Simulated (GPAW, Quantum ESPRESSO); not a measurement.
# Be K-edge XANES of Be (Im-3m), part 2 of 4

Aim: the Be K edge of Be (Im-3m) by two routes, a Lanczos recursion (XSpectra) and a sum over empty bands (GPAW), to see which features are robust.

Quantum ESPRESSO 7.5 and GPAW 26.7.0; core-hole supercells, plane-wave PAW LDA.

So far. Step 2 (The field without a hole (Quantum ESPRESSO)): The mesh shows no gap, so the system is treated as a metal and the core electron is put at the Fermi level (neutral cell). Step 3 (Spectrum without a core hole, Be atom 1 (Quantum …): Main maxima below 24 eV (height): 2.8 eV (0.58), 7.1 eV (0.93), 8.6 eV (0.98), 10.3 eV (1.22), 11.6 eV (1.48), 13.5 eV (1.49) and 16.3 eV (2.07). A K edge sees empty p states on the absorber.

This is not the structure that Be takes at ambient pressure and room temperature (hexagonal, No. 194); it is a model or a phase of other conditions.

## 7. Supercell with XCH, Be atom 1 (Quantum ESPRESSO)

Level of this step: plane-wave PAW DFT, LDA, scalar-relativistic, self-consistent field (Quantum ESPRESSO).

The holes are 5.5 Å apart. The excited electron is kept in the cell, where it fills the lowest empty states and screens the hole.

scf.in

```
&control
   calculation='scf', prefix='x', pseudo_dir='../pp', outdir='tmp', tprnfor=.true.
/
&system
   ibrav=0, nat=15, ntyp=2, nbnd=20
   ecutwfc=40, ecutrho=220
   occupations='smearing', smearing='mv', degauss=0.015
/
&electrons
   conv_thr=1.5e-07, electron_maxstep=120
   mixing_beta=0.5
/
ATOMIC_SPECIES
Be0 1.0 Be.lda-n-kjpaw-1sch.UPF
Be 1.0 Be.lda-n-kjpaw.UPF
CELL_PARAMETERS angstrom
  3.75936285 -1.25312095 -3.75936285
  3.75936285 -3.75936285 1.25312095
  -3.75936285 -1.25312095 -3.75936285
ATOMIC_POSITIONS crystal
Be0  0.00000000 0.00000000 0.00000000
Be   0.26666667 0.20000000 0.13333333
Be   0.53333333 0.40000000 0.26666667
Be   0.13333333 0.60000000 0.06666667
Be   0.80000000 0.60000000 0.40000000
Be   0.66666667 0.00000000 0.33333333
Be   0.06666667 0.80000000 0.53333333
Be   0.40000000 0.80000000 0.20000000
Be   0.93333333 0.20000000 0.46666667
Be   0.20000000 0.40000000 0.60000000
Be   0.46666667 0.60000000 0.73333333
Be   0.33333333 0.00000000 0.66666667
Be   0.73333333 0.80000000 0.86666667
Be   0.60000000 0.20000000 0.80000000
Be   0.86666667 0.40000000 0.93333333
K_POINTS automatic
6 6 6 0 0 0
```

Launch:

```sh
$ OMP_NUM_THREADS=1 mpirun --oversubscribe --bind-to none -np 4 pw.x -nk 4 -in scf.in > scf.out
```

Numbers of over 12 decimals in the logs are rounded to 6 here.

The log of the run:

```text
     [... banner and references ...]
[banner, memory and clock lines left out]
using ibrav=0 with symmetry is DISCOURAGED, use correct ibrav instead

     G-vector sticks info

     bravais-lattice index     =            0
     lattice parameter (alat)  =      10.3221  a.u.
     unit-cell volume          =     796.7587 (a.u.)^3
     number of atoms/cell      =           15
     number of atomic types    =            2
     number of electrons       =        31.00
     number of Kohn-Sham states=           20
     kinetic-energy cutoff     =      40.0000  Ry
     charge density cutoff     =     220.0000  Ry
     scf convergence threshold =      1.5E-07
     mixing beta               =       0.5000
     number of iterations used =            8  plain     mixing
     Exchange-correlation= SLA  PZ   NOGX NOGC
                           (   1   1   0   0   0   0   0)

     celldm(1)=  10.322114  celldm(2)=   0.000000  celldm(3)=   0.000000
     celldm(4)=   0.000000  celldm(5)=   0.000000  celldm(6)=   0.000000

     crystal axes: (cart. coord. in units of alat)
               a(1) = (   0.688247  -0.229416  -0.688247 )
               a(2) = (   0.688247  -0.688247   0.229416 )
               a(3) = (  -0.688247  -0.229416  -0.688247 )

     reciprocal axes: (cart. coord. in units 2 pi/alat)
               b(1) = (  0.726483  0.435890 -0.871780 )
               b(2) = ( -0.000000 -1.307670  0.435890 )
               b(3) = ( -0.726483 -0.871780 -0.435890 )

     PseudoPot. #1 for Be:     Pseudo is Projector augmented-wave + core cor, Zval =  3.0

     PseudoPot. #2 for Be:     Pseudo is Projector augmented-wave + core cor, Zval =  2.0

[...]
Davidson diagonalization with overlap
     ethr =  6.59E-08,  avg # of iterations =  3.5

     total energy              =     -97.35298456 Ry
     estimated scf accuracy    <       0.00000558 Ry

     iteration #  8     ecut=    40.00 Ry     beta= 0.50
     Davidson diagonalization with overlap
     ethr =  1.80E-08,  avg # of iterations =  2.1

     End of self-consistent calculation

          k = 0.0000 0.0000 0.0000 (  3431 PWs)   bands (ev):

    -3.4475   1.2948   1.6730   1.7198   1.7198   2.1340   2.1592   2.1592
     2.1594   3.4850   3.4850   3.5516   3.7293   4.4628   4.6269  11.7985
    11.7986  11.9681  12.4517  12.4883

     [... bands of 35 further k-points ...]

     the Fermi energy is     8.9926 ev

!    total energy              =     -97.35298532 Ry
     total all-electron energy =      -429.573974 Ry
     estimated scf accuracy    <       0.00000010 Ry
     smearing contrib. (-TS)   =      -0.00142288 Ry
     internal energy E=F+TS    =     -97.35156244 Ry

     The total energy is F=E-TS. E is the sum of the following terms:
     one-electron contribution =      32.30821404 Ry
     hartree contribution      =       0.35555693 Ry
     xc contribution           =     -25.26186660 Ry
     ewald contribution        =     -49.48922270 Ry
     one-center paw contrib.   =     -55.26424410 Ry

     convergence has been achieved in   8 iterations

     Forces acting on atoms (cartesian axes, Ry/au):

     atom    1 type  1   force =    -0.00000000   -0.00000000    0.00000000
     atom    2 type  2   force =    -0.01062033    0.01408671    0.00409181
     atom    3 type  2   force =     0.01062033    0.00409181   -0.01408671
[...]
atom   14 type  2   force =    -0.00000000   -0.00040926    0.00866499
     atom   15 type  2   force =    -0.01062033    0.00409181   -0.01408671

     Total force =     0.055417     Total SCF correction =     0.000165

     XML data file, charge density, pseudopotentials, collected wavefunctions
```

Elapsed: 17 s, on 4 MPI ranks of Arm Neoverse V2, shared host; peak memory 0.09 GiB; 70 s of CPU time.

Energy with the hole: -5844.652 eV, cores included.

## 8. Spectrum with XCH, Be atom 1 (Quantum ESPRESSO)

The Lanczos recursion gives the spectrum without computing empty bands; each polarisation needs a run of its own on the full k mesh. xe0 is set between filled and empty states, and states below it are cut, here at the Fermi level, which holds the excited electron. The file of filecore holds the core orbital, taken from the hole-free data set.

xspectra.in

```
&input_xspectra
   calculation='xanes_dipole', edge='K'
   prefix='x', outdir='tmp', xiabs=1, xe0=8.9926
   xonly_plot=.false., x_save_file='xanes.sav'
   xniter=3000, xcheck_conv=20, xerror=0.005
   xcoordcrys=.false., xepsilon(1)=1, xepsilon(2)=0, xepsilon(3)=0
/
&plot
   xnepoint=413, xemin=-10, xemax=45, terminator=.true., cut_occ_states=.true.
   xgamma=0.4
/
&pseudos
   filecore='../Be.wfc'
/
&cut_occ
   cut_desmooth=0.1, cut_stepl=0.05, cut_stepu=0.05, cut_ierror=1e-5
/
8 8 8 0 0 0
```

xspectra_1.in, as its differences from xspectra.in of step 8:

```diff
@@ -5,3 +5,3 @@
    xniter=3000, xcheck_conv=20, xerror=0.005
-   xcoordcrys=.false., xepsilon(1)=1, xepsilon(2)=0, xepsilon(3)=0
+   xcoordcrys=.false., xepsilon(1)=0, xepsilon(2)=1, xepsilon(3)=0
 /
```

Launch:

```sh
$ OMP_NUM_THREADS=1 mpirun --oversubscribe --bind-to none -np 4 xspectra.x -nk 4 -in xspectra.in > xspectra.out
```

The log of the run:

```text
     [... banner and references ...]
Reading input_file

     calculation: xanes_dipole

     xepsilon  [cartesian coordinates]:   1.000000   0.000000   0.000000

     xonly_plot: FALSE
        => complete calculation: Lanczos + spectrum plot

     filecore (core-wavefunction file): ../Be.wfc

     main plot parameters:
        cut_occ_states: TRUE
        gamma_mode:  constant
        -> using xgamma [eV]:  0.40
        xemin [eV]: -10.00
        xemax [eV]:  45.00
        xnepoint:  413
        xe0 [eV]:   8.992600 (energy zero read in input file)

     WARNING: variable ef_r is obsolete

                      Reading SCF save directory: x.save

     tmp/x.save/

     Exchange-correlation= PZ
                           (   1   1   0   0   0   0   0)

     G-vector sticks info

                           Getting the Fermi energy

     From SCF save directory:
        ehomo [eV]:    9.3509 (highest occupied level)
        elumo [eV]:    9.3594 (lowest occupied level)
        ef    [eV]:    9.3509

     -> ef (in eV) will be written in x_save_file

                           Energy zero of the spectrum

     -> ef will NOT be used as energy zero of the spectrum
       (because xe0 read in input file)

     G-vector sticks info

     bravais-lattice index     =            0
     lattice parameter (alat)  =      10.3221  a.u.
     unit-cell volume          =     796.7587 (a.u.)^3
     number of atoms/cell      =           15
     number of atomic types    =            2
     number of electrons       =        31.00
     number of Kohn-Sham states=           20
     kinetic-energy cutoff     =      40.0000  Ry
     charge density cutoff     =     220.0000  Ry
     Exchange-correlation= PZ
                           (   1   1   0   0   0   0   0)

     celldm(1)=  10.322114  celldm(2)=   0.000000  celldm(3)=   0.000000
     celldm(4)=   0.000000  celldm(5)=   0.000000  celldm(6)=   0.000000

     crystal axes: (cart. coord. in units of alat)
               a(1) = (   0.688247  -0.229416  -0.688247 )
               a(2) = (   0.688247  -0.688247   0.229416 )
               a(3) = (  -0.688247  -0.229416  -0.688247 )

     reciprocal axes: (cart. coord. in units 2 pi/alat)
               b(1) = (  0.726483  0.435890 -0.871780 )
               b(2) = (  0.000000 -1.307670  0.435890 )
               b(3) = ( -0.726483 -0.871780 -0.435890 )

     PseudoPot. #1 for Be:     Pseudo is Projector augmented-wave + core cor, Zval =  3.0

     PseudoPot. #2 for Be:     Pseudo is Projector augmented-wave + core cor, Zval =  2.0

     atomic species   valence    mass     pseudopotential
     Be0               3.00     1.00000     Be( 1.00)
     Be                2.00     1.00000     Be( 1.00)

      8 Sym. Ops., with inversion, found

   Cartesian axes

     site n.     atom                  positions (alat units)
         1        Be0    tau(   1) = (   0.0000000  -0.0000000   0.0000000  )
         2        Be     tau(   2) = (   0.2294157  -0.2294157  -0.2294157  )
         3        Be     tau(   3) = (   0.4588315  -0.4588315  -0.4588315  )
         4        Be     tau(   4) = (   0.4588315  -0.4588315  -0.0000000  )
         5        Be     tau(   5) = (   0.6882472  -0.6882472  -0.6882472  )
         6        Be     tau(   6) = (   0.2294157  -0.2294157  -0.6882472  )
[...]
13        Be     tau(  13) = (   0.4588315  -0.9176629  -0.9176629  )
        14        Be     tau(  14) = (  -0.0000000  -0.4588315  -0.9176629  )
        15        Be     tau(  15) = (   0.2294157  -0.6882472  -1.1470787  )

     number of k points=   512  Marzari-Vanderbilt smearing, width (Ry)=  0.0150

     Number of k-points >= 100: set verbosity='high' to print them.

     Dense  grid:    43821 G-vectors     FFT dimensions: (  50,  50,  50)

     Smooth grid:    27289 G-vectors     FFT dimensions: (  45,  45,  45)

     The potential is recalculated from file :
     tmp/x.save/charge-density

     Starting wfcs are   60 atomic wfcs
     Checking if some PAW data can be deallocated...

               Reading core wavefunction file for the absorbing atom

     ../Be.wfc successfully read

                              Attributing the PAW radii
                     for the absorbing atom [units: Bohr radius]

        PAW proj 1: r_paw(l= 0)= 2.70  (1.5*r_cut)
        PAW proj 2: r_paw(l= 0)= 2.70  (1.5*r_cut)
        PAW proj 3: r_paw(l= 1)= 2.70  (1.5*r_cut)
        PAW proj 4: r_paw(l= 1)= 2.70  (1.5*r_cut)

        NB: The calculation will not necessary use all these r_paw values.
            - For a edge in the electric-dipole approximation,
              only the r_paw(l=1) values are used.
            - For a K edge in the electric-quadrupole approximation,
              only the r_paw(l=2) values are used.

            - For a L2 or L3 edge in the electric-quadrupole approximation,

              all projectors (s, p and d) are used.

                          Starting XANES calculation
                     in the electric dipole approximation

     Method of calculation based on the Lanczos recursion algorithm
        - STEP 1: Construction of a kpoint-dependent Lanczos basis,
          in which the Hamiltonian is tridiagonal (each 'iter'
          corresponds to the calculation of one more Lanczos vector)
        - STEP 2: Calculation of the cross-section as a continued fraction
          averaged over the k-points.

     ... Begin STEP 1 ...

        Radial transition matrix element(s) used in the calculation of the
        initial vector of the Lanczos basis (|tilde{phi}_abs> normalized)
        | For PAW proj. (l=1) #1: radial matrix element =   0.376091870
        | For PAW proj. (l=1) #2: radial matrix element =   0.291512799

NB: the   128 k-point are not all listed below because npool=  4
        |-------------------------------------------------------------
        ! k-point #     1:  ( 0.0000,  0.0000,  0.0000),  0.0039,   1
        |-------------------------------------------------------------
 okvan= T
        |   Norm of the initial Lanczos vector: 0.42073766E+00
        |   Estimated error at iter     20:   1.01002141
        |   Estimated error at iter     40:   0.63340671
        |   Estimated error at iter     60:   0.24850585
        |   Estimated error at iter     80:   0.16703608
        |   Estimated error at iter    100:   0.01866910
        !   => CONVERGED at iter    120 with error=  0.00253048
        |-------------------------------------------------------------
        ! k-point #     2:  (-0.0908, -0.1090, -0.0545),  0.0039,   1
        |-------------------------------------------------------------
 okvan= T
        |   Norm of the initial Lanczos vector: 0.42063914E+00
[...]
!   => CONVERGED at iter    280 with error=  0.00465390
        |-------------------------------------------------------------
     [... 125 further k-points ...]
        ! k-point #   128:  (-0.5449, -1.8525, -0.1090),  0.0039,   1
        |-------------------------------------------------------------
 okvan= T
        |   Norm of the initial Lanczos vector: 0.42062539E+00
[...]
|   Estimated error at iter    320:   0.00915639
        |   Estimated error at iter    340:   0.01061717
        |   Estimated error at iter    360:   0.00980242
        !   => CONVERGED at iter    380 with error=  0.00263006

     Results of STEP 1 successfully written in x_save_file
     x_save_file name:
     ->  xanes.sav
     x_save_file version:  2

     ... End STEP 1 ...

     ... Begin STEP 2 ...

     The spectrum is calculated using the following parameters:
        xe0 [eV]:    8.9926
        the occupied states are elimintate from the spectrum
        xemin [eV]: -10.00
        xemax [eV]:  45.00
        xnepoint:  413
        constant broadening parameter [eV]:    0.400
        Core level energy [eV]:  -111.5
         (from electron binding energy of neutral atoms in X-ray data booklet)

     Cross-section successfully written in xanes.dat

     ... End STEP 2 ...

                                END JOB XSpectra
```

It took 5 min on 4 MPI ranks; peak memory 0.1 GiB.

The Be K spectrum, Be atom 1, excited-electron core hole (neutral cell) (energy from the energy zero of the input (xe0, at the border of filled and empty states); intensity scaled to a mean of 1 over the first 20 eV; the points at xe0, where the cut of filled states can leave a spike, are interpolated):

```csv
E (eV),intensity
-2.0,0.06
-0.5,0.23
1.0,0.94
2.5,1.01
4.0,1.26
5.5,1.16
7.0,1.14
8.5,1.24
10.0,1.51
11.5,1.26
13.0,1.07
14.5,1.06
16.0,0.77
17.5,0.47
19.0,0.22
20.5,0.23
22.0,0.33
23.5,0.48
25.0,0.83
26.5,0.72
28.0,0.64
29.5,0.59
31.0,0.56
```

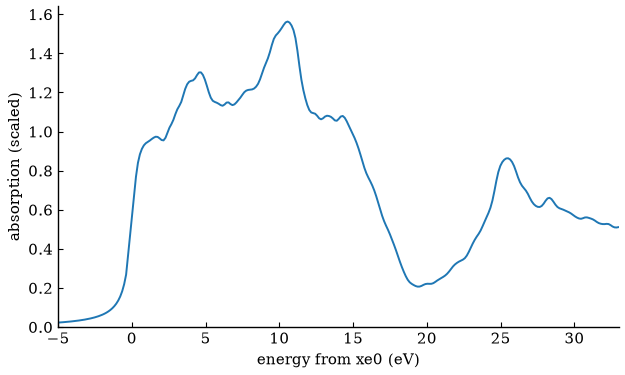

The Be K edge, Be atom 1, excited-electron core hole (neutral cell): main maxima at 4.7, 10.6 and 14.3 eV.

Main maxima below 24 eV (height): 4.7 eV (1.30), 10.6 eV (1.56) and 14.3 eV (1.08). 

The total-energy difference is 115.11 eV. One term is added: -4.44 eV, since the hole is spin-paired here and a spin-polarised one costs that much less in the free atom (computed apart). The photon energy is then 110.67 eV. The tabulated edge of the element is 111.5 eV. The functional leaves an error in such absolute values: in the free atom LDA prices this hole 1.6 eV below PBE (computed apart), and PBE is itself good to a few eV.

## 9. Another broadening

The final state's lifetime shortens with energy, so measured features broaden above the edge; the saved Lanczos coefficients are redrawn with a width that grows.

xspectra_plot.in

```
&input_xspectra
   calculation='xanes_dipole', edge='K'
   prefix='x', outdir='tmp', xiabs=1, xe0=8.9926
   xonly_plot=.true., x_save_file='xanes.sav'
   xniter=3000, xcheck_conv=20, xerror=0.005
   xcoordcrys=.false., xepsilon(1)=1, xepsilon(2)=0, xepsilon(3)=0
/
&plot
   xnepoint=413, xemin=-10, xemax=45, terminator=.true., cut_occ_states=.true.
   gamma_mode='variable', gamma_energy(1)=4, gamma_energy(2)=25, gamma_value(1)=0.3, gamma_value(2)=2.5
/
&pseudos
   filecore='../Be.wfc'
/
&cut_occ
   cut_desmooth=0.1, cut_stepl=0.05, cut_stepu=0.05, cut_ierror=1e-5
/
8 8 8 0 0 0
```

Launch:

```sh
$ OMP_NUM_THREADS=1 xspectra.x -in xspectra_plot.in > xspectra_plot.out
```

The log of the run:

```text
     [... banner and references ...]
Reading input_file
     -------------------------------------------------------------------------

     calculation: xanes_dipole

     xonly_plot: TRUE
        => only the spectrum plot

     main plot parameters:
        cut_occ_states: TRUE
        gamma_mode:  variable
        -> first, constant up to point ( 4.00, 0.30) [eV]
        -> then, linear up to point (25.00, 2.50) [eV]
        -> finally, constant up to xemax
        xemin [eV]: -10.00
        xemax [eV]:  45.00
        xnepoint:  413
[...]
xemin [eV]: -10.00
        xemax [eV]:  45.00
        xnepoint:  413
        energy-dependent broadening parameter:
         -> first, constant up to point ( 4.00, 0.30) [eV]
         -> then, linear up to point (25.00, 2.50) [eV]
         -> finally, constant up to xemax
        Core level energy [eV]:  -111.5
         (from electron binding energy of neutral atoms in X-ray data booklet)

     Cross-section successfully written in xanes.dat

     -------------------------------------------------------------------------
                                END JOB XSpectra
     -------------------------------------------------------------------------
[key lines of the parts left out:]
Fermi level [eV]:   9.3509
```

Run time: 11 s. Hardware: 1 MPI rank; peak memory 0.06 GiB.

With a Lorentzian half width 0.3 eV up to 4 eV, rising linearly to 2.5 eV at 25 eV, the maxima are 1.6 eV (1.00), 4.6 eV (1.32) and 10.2 eV (1.38).

## 10. The field without a hole (GPAW)

The second program starts from its own ground state, on the same cell and functional.

scf.py

```python
import numpy as np
from ase import Atoms
from ase.parallel import parprint, paropen
from gpaw import GPAW, PW, FermiDirac, Mixer, MixerDif, setup_paths
from gpaw.test import gen
setup_paths.insert(0, '.')
gen('Be', name='nch1s', xcname='LDA', corehole=(1, 0, 0), write_xml=True)
from gpaw.mpi import world
world.barrier()

atoms = Atoms('Be',
    cell=[[-1.25312095, 1.25312095, 1.25312095],
     [1.25312095, -1.25312095, 1.25312095],
     [1.25312095, 1.25312095, -1.25312095]],
    scaled_positions=[[0, 0, 0]],
    pbc=True)
atoms.calc = calc = GPAW(legacy_gpaw=True, mode=PW(500), xc='LDA', setups={0: 'nch1s'},
    kpts={'size': (14, 14, 14), 'gamma': True}, occupations=FermiDirac(0.05),
    charge=0, mixer=Mixer(0.1, 5, 50), maxiter=150,
    convergence={'density': 0.0001}, txt='scf.txt')
energy = atoms.get_potential_energy() + calc.get_reference_energy()
ef = calc.get_fermi_level()
out = dict(energy=energy, fermi=ef, forces=atoms.get_forces().tolist())
parprint(f'all-electron energy {energy:.4f} eV, Fermi level {ef:.4f} eV')
ev = np.array([[calc.get_eigenvalues(k, s) for k in range(len(calc.get_ibz_k_points()))] for s in range(calc.get_number_of_spins())])
out['homo'], out['lumo'], out['counts'] = ev[ev < ef].max(), ev[ev > ef].min(), sorted(set((ev < ef).sum((0, 2)).tolist()))
out['filled'] = (ev[:, 0] < ef).sum(1).tolist()
import json
with paropen('out.json', 'w') as f:
    json.dump(out, f)
```

Launch:

```sh
$ OMP_NUM_THREADS=1 mpirun -n 4 gpaw python scf.py
```

The log of the run:

```text
Input parameters:
  convergence: {density: 0.0001}
  kpts: {gamma: True,
         size: (14, 14, 14)}
  maxiter: 150
  mixer: {backend: pulay,
          beta: 0.1,
          method: separate,
          nmaxold: 5,
          weight: 50}
  mode: {ecut: 500.0,
         name: pw}
  occupations: {fixmagmom: False,
                name: fermi-dirac,
                width: 0.05}
  setups: {0: nch1s}

Initialize ...

[...]
--------------------------------
2s(2) :    -0.205785     0.998227
*s    :     0.794215
2p(0) :    -0.077135     0.989984
*p    :     0.922865
*d    :     0.000000
--------------------------------

Diagonalizing with gridspacing h=0.050

state   all-electron     PAW
-------------------------------
2s:      -0.205785    -0.205855
2p:      -0.077135    -0.077225
*d:                    0.040062
*f:                    0.071942
-------------------------------
all-electron energy -397.3147 eV, Fermi level 8.2761 eV
[key lines of the parts left out:]
Converged after 7 iterations.
Dipole moment: (-0.000000, 0.000000, -0.000000) |e|*Ang
Free energy:     -4.126452
Fermi level: 8.27612
```

The mesh shows no gap, so the system is treated as a metal and the core electron is put at the Fermi level (neutral cell).

(Continued in part 3 of 4.)

[Banner, clock and machine lines of the logs are left out without a mark of their own.]

[Logs are printed without paths, hosts, clocks, repeated set-up lines and the standing remarks that a program may print on its own settings, such as how far it seeks lower states.]

[Hosts, paths, dates, database ids (printed as entryN), source tags and the programs' standing remarks are cut or masked in the printed files.]

[Lists of maxima count a maximum above −3 eV only where it reaches 4 % of the highest in the window and stands out from its surroundings by 2 % of it (1.5 % where it reaches 55 %); shoulders and weaker maxima are passed over, and of the rest the first, up to two pre-edge ones and the few strongest are named.]
